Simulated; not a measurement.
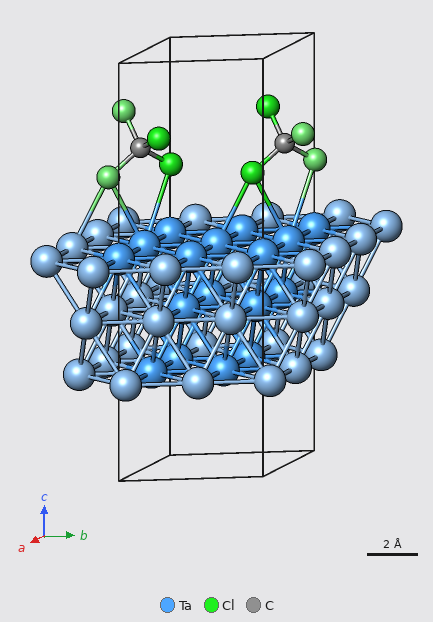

Figure 1. The starting structure (ball-and-stick view of the cell of the calculation, with the vacuum cut short, seen slightly off an axis; neighbours outside the cell are drawn fainter). An atom can appear more than once, as a periodic image.

Ta12CCl4: geometry relaxation (part 1 of 3)

- system: Ta12CCl4 (slab, 17 atoms in the cell)
- method: DFT PBE+D3(BJ), scalar-relativistic, plane waves, PAW, no spin polarisation

The structure derives from an entry of the Crystallography Open Database. The input holds or restrains some coordinates. Forces given for the steps count only the free coordinates. It belongs to a series of runs on one base structure; here: 1 CCl4 a cell, flat, over a bridge Ta-Ta site.

**Output**
```
Engine: dft, aarch64-unknown-linux-gnu
Pseudopotentials: kind: paw
Pseudopotential: Ta, paw, valence charge 13, recommended cutoff 420 eV (normal), Ta.paw
Pseudopotential: Cl, paw, valence charge 7, recommended cutoff 420 eV (normal), Cl.paw
Pseudopotential: C, paw, valence charge 4, recommended cutoff 420 eV (normal), C.paw
Functional definition: PBE
  parameter kappa = 0.804
  parameter beta = 0.06672455060314922
  exchange = pbe_x(kappa = kappa, mu = beta*pi^2/3)
  correlation = pbe_c(beta = beta)
Crystal: 17 atoms, lattice volume = 765.741 Å³
Basis set: ecut = 420 eV, 14929 PW (Γ), exchange–correlation on 80×80×360 points (8 copies of the dense FFT grid, shifted against one another)
Bands: 113, of which v1, the nominal top of the filled ones, is band 94 counted from 1 (93 counted from 0)
Symmetry: 1 space group operations
Space group: P1 (ITA 1), of the structure as read, at distance tolerance 9.1e-5 Å
k-points: 10 of 16 (time reversal used)
Non-local potential: Ta, projectors of the file, l = 0: 3, l = 1: 2, l = 2: 2, l = 3: 1
Non-local potential: Cl, projectors of the file, l = 0: 2, l = 1: 2, l = 2: 2
Non-local potential: C, projectors of the file, l = 0: 2, l = 1: 2, l = 2: 1
PAW form: soft (Blöchl's): semilocal exchange-correlation on the pseudo side does not see the compensation charge
PAW one-centre angular grid: Ta, 590 points (default); XC on 64 Gauss nodes
PAW one-centre angular grid: Cl, 110 points (default); XC on 64 Gauss nodes
PAW one-centre angular grid: C, 110 points (default); XC on 64 Gauss nodes
Initial density: superposition of atomic densities (neutral atoms: chi_scale 0, normalization atom), corrected by the library's trained network
Initial wavefunctions: pseudopotential atomic-orbital guess
Functional: x = pbe(κ = 0.804, μ = 0.2195149727645171), c = pbe(β = 0.06672455060314922)
SCF iter   1: F=—  HF=-123751.210034 eV  |F-HF|=—  |Δ(HF+E_count)|=         —  Δρ=5.24e-3  dr2=5.21e0  ethr=1.77e-3  p=-0.108 e·Å  D=-2.56e-2 V/Å  ΔV_dip=0.65 eV  dr2_dipole=2.64e0  V_vac-E_F(+/−)=5.34/4.70 eV  ⟨swp⟩=9.6  Hψ=5206  notcnv=0
efield: sawtooth ramp at fractional position 0.9983 (placed from the atoms, in the widest stretch of the axis that holds none; the zero of the levels goes with the place), width 0.0400; the density the first Hamiltonian is built on has a dipole p = -0.108 e·Å; the dipole correction subtracts the counter field D = -2.56e-2 V/Å, which shifts the + side's vacuum level by +0.65 eV against the − side's; the planar-averaged density in the ramp window peaks in size at 5.0e-5 e/Å³
preconditioner: auto → LDOS  [metal: Δε(μ)=0.029 eV  Ē_g=5.169 eV  σ=0.100 eV  W_gap=0.16  n_scr=124 (ndim 8)  ℏωp=12.7 eV  f_vac=0.503  D(μ)=11.01/eV (n_scr^D=66)  β→1.0]
SCF iter   2: F=—  HF=-123751.063483 eV  |F-HF|=—  |Δ(HF+E_count)|=   1.47e-1  Δρ=4.69e-3  dr2=3.11e0  ethr=1.77e-3  p=0.173 e·Å  D=4.08e-2 V/Å  ΔV_dip=-1.03 eV  dr2_dipole=1.26e0  V_vac-E_F(+/−)=3.64/4.67 eV  ⟨swp⟩=3.1  Hψ=1770  notcnv=0  defer=65
SCF iter   3: F=—  HF=-123750.984220 eV  |F-HF|=—  |Δ(HF+E_count)|=   7.93e-2  Δρ=1.05e-3  dr2=9.36e-2  ethr=1.65e-3  p=0.067 e·Å  D=1.57e-2 V/Å  ΔV_dip=-0.40 eV  dr2_dipole=4.37e-2  V_vac-E_F(+/−)=4.30/4.69 eV  ⟨swp⟩=2.4  Hψ=1347  notcnv=0  defer=36
SCF iter   4: F=—  HF=-123750.978175 eV  |F-HF|=—  |Δ(HF+E_count)|=   6.05e-3  Δρ=5.78e-4  dr2=6.65e-3  ethr=4.98e-5  p=0.107 e·Å  D=2.53e-2 V/Å  ΔV_dip=-0.64 eV  dr2_dipole=9.37e-5  V_vac-E_F(+/−)=4.04/4.68 eV  ⟨swp⟩=2.0  Hψ=1501  notcnv=0  defer=50
SCF iter   5: F=—  HF=-123750.977462 eV  |F-HF|=—  |Δ(HF+E_count)|=   7.13e-4  Δρ=1.92e-4  dr2=2.46e-3  ethr=3.54e-6  p=0.107 e·Å  D=2.53e-2 V/Å  ΔV_dip=-0.64 eV  dr2_dipole=1.32e-3  V_vac-E_F(+/−)=4.03/4.67 eV  ⟨swp⟩=2.2  Hψ=1774  notcnv=0  defer=56
SCF iter   6: F=—  HF=-123750.977441 eV  |F-HF|=—  |Δ(HF+E_count)|=   2.09e-5  Δρ=8.33e-5  dr2=6.50e-4  ethr=1.31e-6  p=0.103 e·Å  D=2.44e-2 V/Å  ΔV_dip=-0.62 eV  dr2_dipole=2.74e-4  V_vac-E_F(+/−)=4.05/4.67 eV  ⟨swp⟩=2.0  Hψ=1243  notcnv=0  defer=56
SCF iter   7: F=-123750.977449 eV  HF=-123750.977458 eV  |F-HF|=8.62e-6  |Δ(HF+E_count)|=   1.65e-5  Δρ=3.46e-5  dr2=1.83e-5  ethr=2.13e-8  p=0.102 e·Å  D=2.41e-2 V/Å  ΔV_dip=-0.61 eV  dr2_dipole=5.21e-7  V_vac-E_F(+/−)=4.05/4.66 eV  ⟨swp⟩=22.4  Hψ=6568  notcnv=0
SCF 1 converged in 7 iterations: F = -123750.977449 eV  dr2 = 1.83e-5
  greatest PAW one-centre occupation: 0.999 electrons in one spin orbital (limit 2), on the Ta atom at site 10 (counted from 0), in its partial waves of l = 0
relax step   1: F+E_penalty+E_count = -123750.97744895 eV  Δ(F+E_penalty+E_count) = +0.000e0 eV  max|allowed force component| = 8.365e-1 eV/Å  Δτ_max = 0.0000 Å  (7 SCF iters, dr2 threshold 4.00e-5 eV, accepted)
Initial density: handed on by an earlier stage of this run
Initial wavefunctions: those handed on with the density
iter 1 solved again at ethr=1.85e-4 eV; its pass at ethr=3.10e-3 eV (dr2=3.47e-1 eV) is discarded
SCF iter   1: F=—  HF=-123751.210257 eV  |F-HF|=—  |Δ(HF+E_count)|=         —  Δρ=9.08e-3  dr2=3.48e-1  ethr=1.85e-4  p=0.102 e·Å  D=2.41e-2 V/Å  ΔV_dip=-0.61 eV  dr2_dipole=3.41e-4  V_vac-E_F(+/−)=4.07/4.67 eV  ⟨swp⟩=2.0  Hψ=4490  notcnv=0  defer=60
efield: sawtooth ramp at fractional position 0.9983 (handed on by an earlier solve), width 0.0400; the density the first Hamiltonian is built on has a dipole p = 0.102 e·Å; the dipole correction subtracts the counter field D = 2.41e-2 V/Å, which shifts the + side's vacuum level by -0.61 eV against the − side's; the planar-averaged density in the ramp window peaks in size at 8.3e-6 e/Å³
preconditioner: auto → LDOS  [metal: Δε(μ)=0.042 eV  Ē_g=5.422 eV  σ=0.100 eV  W_gap=0.23  n_scr=124 (ndim 8)  ℏωp=12.7 eV  f_vac=0.503  D(μ)=11.94/eV (n_scr^D=66)  β→1.0]
SCF iter   2: F=—  HF=-123751.191635 eV  |F-HF|=—  |Δ(HF+E_count)|=   1.86e-2  Δρ=2.81e-3  dr2=1.85e-1  ethr=1.85e-4  p=0.088 e·Å  D=2.09e-2 V/Å  ΔV_dip=-0.53 eV  dr2_dipole=3.06e-3  V_vac-E_F(+/−)=4.11/4.64 eV  ⟨swp⟩=2.0  Hψ=1696  notcnv=0  defer=60
SCF iter   3: F=—  HF=-123751.171483 eV  |F-HF|=—  |Δ(HF+E_count)|=   2.02e-2  Δρ=1.16e-3  dr2=3.71e-2  ethr=9.86e-5  p=0.101 e·Å  D=2.38e-2 V/Å  ΔV_dip=-0.60 eV  dr2_dipole=9.35e-5  V_vac-E_F(+/−)=4.04/4.64 eV  ⟨swp⟩=2.0  Hψ=1533  notcnv=0  defer=60
SCF iter   4: F=—  HF=-123751.167673 eV  |F-HF|=—  |Δ(HF+E_count)|=   3.81e-3  Δρ=3.34e-4  dr2=1.61e-3  ethr=1.97e-5  p=0.093 e·Å  D=2.20e-2 V/Å  ΔV_dip=-0.56 eV  dr2_dipole=5.23e-6  V_vac-E_F(+/−)=4.08/4.64 eV  ⟨swp⟩=2.0  Hψ=1546  notcnv=0  defer=63
SCF iter   5: F=—  HF=-123751.167367 eV  |F-HF|=—  |Δ(HF+E_count)|=   3.06e-4  Δρ=1.25e-4  dr2=2.04e-4  ethr=8.56e-7  p=0.094 e·Å  D=2.23e-2 V/Å  ΔV_dip=-0.56 eV  dr2_dipole=1.29e-5  V_vac-E_F(+/−)=4.07/4.63 eV  ⟨swp⟩=3.0  Hψ=1704  notcnv=0  defer=63
SCF iter   6: F=-123751.167362 eV  HF=-123751.167365 eV  |F-HF|=3.21e-6  |Δ(HF+E_count)|=   2.04e-6  Δρ=4.10e-5  dr2=2.52e-5  ethr=2.33e-8  p=0.093 e·Å  D=2.19e-2 V/Å  ΔV_dip=-0.55 eV  dr2_dipole=2.14e-7  V_vac-E_F(+/−)=4.08/4.63 eV  ⟨swp⟩=17.4  Hψ=6544  notcnv=0
SCF 2 converged in 6 iterations: F = -123751.167362 eV  dr2 = 2.52e-5
relax step   2: F+E_penalty+E_count = -123751.16736171 eV  Δ(F+E_penalty+E_count) = -1.899e-1 eV  max|allowed force component| = 8.440e-1 eV/Å  Δτ_max = 0.1927 Å  (6 SCF iters, dr2 threshold 4.37e-5 eV, accepted)
[... from here on the SCF iterations and repeated set-up lines of each step are left out, up to the last step ...]
SCF 3 converged in 6 iterations: F = -123751.338481 eV  dr2 = 5.09e-6
relax step   3: F+E_penalty+E_count = -123751.33848136 eV  Δ(F+E_penalty+E_count) = -1.711e-1 eV  max|allowed force component| = 1.141e0 eV/Å  Δτ_max = 0.1945 Å  (6 SCF iters, dr2 threshold 4.45e-5 eV, accepted)
SCF 4 converged in 5 iterations: F = -123751.550385 eV  dr2 = 4.60e-5
relax step   4: F+E_penalty+E_count = -123751.55038487 eV  Δ(F+E_penalty+E_count) = -2.119e-1 eV  max|allowed force component| = 1.080e0 eV/Å  Δτ_max = 0.1951 Å  (5 SCF iters, dr2 threshold 1.00e-4 eV, accepted)
SCF 5 converged in 6 iterations: F = -123751.825426 eV  dr2 = 5.87e-5
relax step   5: F+E_penalty+E_count = -123751.82542614 eV  Δ(F+E_penalty+E_count) = -2.750e-1 eV  max|allowed force component| = 1.231e0 eV/Å  Δτ_max = 0.1945 Å  (6 SCF iters, dr2 threshold 1.00e-4 eV, accepted)
SCF 6 converged in 7 iterations: F = -123752.266243 eV  dr2 = 2.47e-5
relax step   6: F+E_penalty+E_count = -123752.26624286 eV  Δ(F+E_penalty+E_count) = -4.408e-1 eV  max|allowed force component| = 6.006e-1 eV/Å  Δτ_max = 0.1974 Å  (7 SCF iters, dr2 threshold 1.00e-4 eV, accepted)
SCF 7 converged in 8 iterations: F = -123752.619718 eV  dr2 = 4.40e-6
relax step   7: F+E_penalty+E_count = -123752.61971806 eV  Δ(F+E_penalty+E_count) = -3.535e-1 eV  max|allowed force component| = 5.320e-1 eV/Å  Δτ_max = 0.1952 Å  (8 SCF iters, dr2 threshold 8.59e-5 eV, accepted)
SCF 8 converged in 8 iterations: F = -123752.883248 eV  dr2 = 5.37e-5
relax step   8: F+E_penalty+E_count = -123752.88324770 eV  Δ(F+E_penalty+E_count) = -2.635e-1 eV  max|allowed force component| = 5.129e-1 eV/Å  Δτ_max = 0.2000 Å  (8 SCF iters, dr2 threshold 6.74e-5 eV, accepted)
SCF 9 converged in 8 iterations: F = -123753.083437 eV  dr2 = 1.33e-5
relax step   9: F+E_penalty+E_count = -123753.08343736 eV  Δ(F+E_penalty+E_count) = -2.002e-1 eV  max|allowed force component| = 4.589e-1 eV/Å  Δτ_max = 0.1949 Å  (8 SCF iters, dr2 threshold 1.00e-4 eV, accepted)
SCF 10 converged in 8 iterations: F = -123753.307249 eV  dr2 = 2.56e-5
relax step  10: F+E_penalty+E_count = -123753.30724892 eV  Δ(F+E_penalty+E_count) = -2.238e-1 eV  max|allowed force component| = 4.571e-1 eV/Å  Δτ_max = 0.1946 Å  (8 SCF iters, dr2 threshold 1.00e-4 eV, accepted)
SCF 11 converged in 8 iterations: F = -123753.517569 eV  dr2 = 2.15e-5
relax step  11: F+E_penalty+E_count = -123753.51756869 eV  Δ(F+E_penalty+E_count) = -2.103e-1 eV  max|allowed force component| = 3.552e-1 eV/Å  Δτ_max = 0.1941 Å  (8 SCF iters, dr2 threshold 1.00e-4 eV, accepted)
SCF 12 converged in 8 iterations: F = -123753.732616 eV  dr2 = 1.87e-5
relax step  12: F+E_penalty+E_count = -123753.73261618 eV  Δ(F+E_penalty+E_count) = -2.150e-1 eV  max|allowed force component| = 3.971e-1 eV/Å  Δτ_max = 0.1953 Å  (8 SCF iters, dr2 threshold 7.62e-5 eV, accepted)
SCF 13 converged in 6 iterations: F = -123753.967176 eV  dr2 = 1.89e-5
relax step  13: F+E_penalty+E_count = -123753.96717589 eV  Δ(F+E_penalty+E_count) = -2.346e-1 eV  max|allowed force component| = 3.584e-1 eV/Å  Δτ_max = 0.1964 Å  (6 SCF iters, dr2 threshold 9.52e-5 eV, accepted)
SCF 14 converged in 6 iterations: F = -123754.132577 eV  dr2 = 4.49e-5
relax step  14: F+E_penalty+E_count = -123754.13257719 eV  Δ(F+E_penalty+E_count) = -1.654e-1 eV  max|allowed force component| = 4.886e-1 eV/Å  Δτ_max = 0.1963 Å  (6 SCF iters, dr2 threshold 1.00e-4 eV, accepted)
SCF 15 converged in 8 iterations: F = -123754.288342 eV  dr2 = 7.25e-5
relax step  15: F+E_penalty+E_count = -123754.28834188 eV  Δ(F+E_penalty+E_count) = -1.558e-1 eV  max|allowed force component| = 2.969e-1 eV/Å  Δτ_max = 0.1946 Å  (8 SCF iters, dr2 threshold 1.00e-4 eV, accepted)
SCF 16 converged in 9 iterations: F = -123754.351364 eV  dr2 = 9.61e-6
relax step  16: F+E_penalty+E_count = -123754.35136431 eV  Δ(F+E_penalty+E_count) = -6.302e-2 eV  max|allowed force component| = 4.042e-1 eV/Å  Δτ_max = 0.1945 Å  (9 SCF iters, dr2 threshold 3.25e-5 eV, accepted)
SCF 17 converged in 8 iterations: F = -123754.510849 eV  dr2 = 2.17e-5
relax step  17: F+E_penalty+E_count = -123754.51084878 eV  Δ(F+E_penalty+E_count) = -1.595e-1 eV  max|allowed force component| = 5.776e-1 eV/Å  Δτ_max = 0.1950 Å  (8 SCF iters, dr2 threshold 6.03e-5 eV, accepted)
SCF 18 converged in 7 iterations: F = -123754.554787 eV  dr2 = 9.37e-5
relax step  18: F+E_penalty+E_count = -123754.55478666 eV  Δ(F+E_penalty+E_count) = -4.394e-2 eV  max|allowed force component| = 7.047e-1 eV/Å  Δτ_max = 0.1948 Å  (7 SCF iters, dr2 threshold 1.00e-4 eV, accepted)
SCF 19 converged in 7 iterations: F = -123754.676949 eV  dr2 = 9.13e-6
relax step  19: F+E_penalty+E_count = -123754.67694905 eV  Δ(F+E_penalty+E_count) = -1.222e-1 eV  max|allowed force component| = 2.188e-1 eV/Å  Δτ_max = 0.1949 Å  (7 SCF iters, dr2 threshold 1.00e-4 eV, accepted)
SCF 20 converged in 8 iterations: F = -123754.732615 eV  dr2 = 1.20e-7
relax step  20: F+E_penalty+E_count = -123754.73261548 eV  Δ(F+E_penalty+E_count) = -5.567e-2 eV  max|allowed force component| = 2.833e-1 eV/Å  Δτ_max = 0.1939 Å  (8 SCF iters, dr2 threshold 4.62e-6 eV, accepted)
SCF 21 converged in 8 iterations: F = -123754.803987 eV  dr2 = 5.87e-8
relax step  21: F+E_penalty+E_count = -123754.80398702 eV  Δ(F+E_penalty+E_count) = -7.137e-2 eV  max|allowed force component| = 5.145e-1 eV/Å  Δτ_max = 0.1905 Å  (8 SCF iters, dr2 threshold 7.74e-6 eV, accepted)
SCF 22 converged in 5 iterations: F = -123754.923063 eV  dr2 = 1.96e-5
relax step  22: F+E_penalty+E_count = -123754.92306297 eV  Δ(F+E_penalty+E_count) = -1.191e-1 eV  max|allowed force component| = 8.226e-1 eV/Å  Δτ_max = 0.1948 Å  (5 SCF iters, dr2 threshold 1.00e-4 eV, accepted)
SCF 23 converged in 5 iterations: F = -123755.140672 eV  dr2 = 3.20e-5
relax step  23: F+E_penalty+E_count = -123755.14067165 eV  Δ(F+E_penalty+E_count) = -2.176e-1 eV  max|allowed force component| = 9.954e-1 eV/Å  Δτ_max = 0.1920 Å  (5 SCF iters, dr2 threshold 1.00e-4 eV, accepted)
SCF 24 converged in 5 iterations: F = -123755.425557 eV  dr2 = 3.23e-5
relax step  24: F+E_penalty+E_count = -123755.42555731 eV  Δ(F+E_penalty+E_count) = -2.849e-1 eV  max|allowed force component| = 7.006e-1 eV/Å  Δτ_max = 0.1992 Å  (5 SCF iters, dr2 threshold 1.00e-4 eV, accepted)
SCF 25 converged in 6 iterations: F = -123755.631726 eV  dr2 = 4.84e-6
relax step  25: F+E_penalty+E_count = -123755.63172609 eV  Δ(F+E_penalty+E_count) = -2.062e-1 eV  max|allowed force component| = 4.667e-1 eV/Å  Δτ_max = 0.1943 Å  (6 SCF iters, dr2 threshold 1.00e-4 eV, accepted)
SCF 26 converged in 6 iterations: F = -123755.785877 eV  dr2 = 2.76e-6
relax step  26: F+E_penalty+E_count = -123755.78587657 eV  Δ(F+E_penalty+E_count) = -1.542e-1 eV  max|allowed force component| = 3.522e-1 eV/Å  Δτ_max = 0.1945 Å  (6 SCF iters, dr2 threshold 9.67e-5 eV, accepted)
SCF 27 converged in 6 iterations: F = -123755.877550 eV  dr2 = 3.99e-6
relax step  27: F+E_penalty+E_count = -123755.87754986 eV  Δ(F+E_penalty+E_count) = -9.167e-2 eV  max|allowed force component| = 1.916e-1 eV/Å  Δτ_max = 0.1950 Å  (6 SCF iters, dr2 threshold 5.50e-5 eV, accepted)
SCF 28 converged in 6 iterations: F = -123755.937107 eV  dr2 = 1.23e-6
relax step  28: F+E_penalty+E_count = -123755.93710691 eV  Δ(F+E_penalty+E_count) = -5.956e-2 eV  max|allowed force component| = 1.415e-1 eV/Å  Δτ_max = 0.2000 Å  (6 SCF iters, dr2 threshold 1.09e-5 eV, accepted)
SCF 29 converged in 6 iterations: F = -123755.977684 eV  dr2 = 8.06e-7
relax step  29: F+E_penalty+E_count = -123755.97768390 eV  Δ(F+E_penalty+E_count) = -4.058e-2 eV  max|allowed force component| = 2.027e-1 eV/Å  Δτ_max = 0.1948 Å  (6 SCF iters, dr2 threshold 5.93e-6 eV, accepted)
SCF 30 converged in 5 iterations: F = -123756.022746 eV  dr2 = 1.86e-5
relax step  30: F+E_penalty+E_count = -123756.02274611 eV  Δ(F+E_penalty+E_count) = -4.506e-2 eV  max|allowed force component| = 1.725e-1 eV/Å  Δτ_max = 0.1968 Å  (5 SCF iters, dr2 threshold 2.24e-5 eV, accepted)
SCF 31 converged in 6 iterations: F = -123756.064651 eV  dr2 = 5.40e-6
relax step  31: F+E_penalty+E_count = -123756.06465079 eV  Δ(F+E_penalty+E_count) = -4.190e-2 eV  max|allowed force component| = 1.384e-1 eV/Å  Δτ_max = 0.1953 Å  (6 SCF iters, dr2 threshold 2.15e-5 eV, accepted)
SCF 32 converged in 7 iterations: F = -123756.107936 eV  dr2 = 2.59e-6
relax step  32: F+E_penalty+E_count = -123756.10793570 eV  Δ(F+E_penalty+E_count) = -4.328e-2 eV  max|allowed force component| = 1.283e-1 eV/Å  Δτ_max = 0.1953 Å  (7 SCF iters, dr2 threshold 1.23e-5 eV, accepted)
SCF 33 converged in 8 iterations: F = -123756.158251 eV  dr2 = 1.33e-7
relax step  33: F+E_penalty+E_count = -123756.15825111 eV  Δ(F+E_penalty+E_count) = -5.032e-2 eV  max|allowed force component| = 1.574e-1 eV/Å  Δτ_max = 0.1952 Å  (8 SCF iters, dr2 threshold 1.06e-5 eV, accepted)
SCF 34 converged in 7 iterations: F = -123756.206216 eV  dr2 = 1.55e-5
```

Run time: the PBE+D3(BJ) relaxation behind this (17 atoms in its input) took 23 min (wall time) on 4 threads of Arm Neoverse V1, with a peak memory of 2.2 GiB. Launch command: `dft run input.yaml --threads 4 --pin off --max-ram 10240MiB --backend cpu --events-out ev --progress --plain --runs-dir out`. The host was shared, so the time is rough. The program was a development build.
